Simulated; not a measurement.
# Heat capacity of BaTe from its phonons

BaTe, cubic, space group Pm3̄m (No. 221), with a = 4.115 Å. The phonons behind the curve were computed with LDA from force constants that density-functional perturbation theory gave on 4 × 4 × 4 wavevectors (a plane-wave cutoff of 420 eV and 16 × 16 × 16 k-points), at the computed lattice constants.

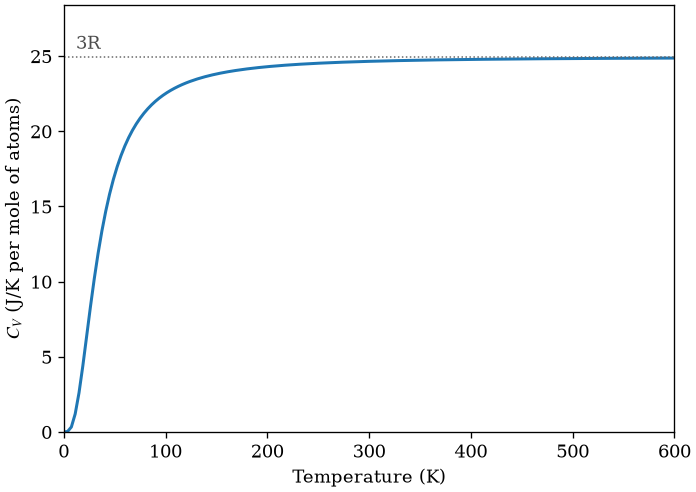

At 300 K the heat capacity is 24.6 J/K per mole of atoms, 99 % of the classical 3R = 24.9. It passes half of the classical value at 35 K. The highest phonon frequency is 131 cm⁻¹, which corresponds to 189 K: far below that temperature the stiffest modes are hardly excited. All of this is harmonic, at constant volume.

This is not the usual form of BaTe, which has the space group Fm3̄m.

Measured cost: 9.6 min on 4 threads of AMD EPYC 9R14 (Zen 4), shared host (DFPT phonons, LDA, BaTe, 2 atoms, k-mesh 16×16×16, cutoff 420 eV, q-mesh 4×4×4).
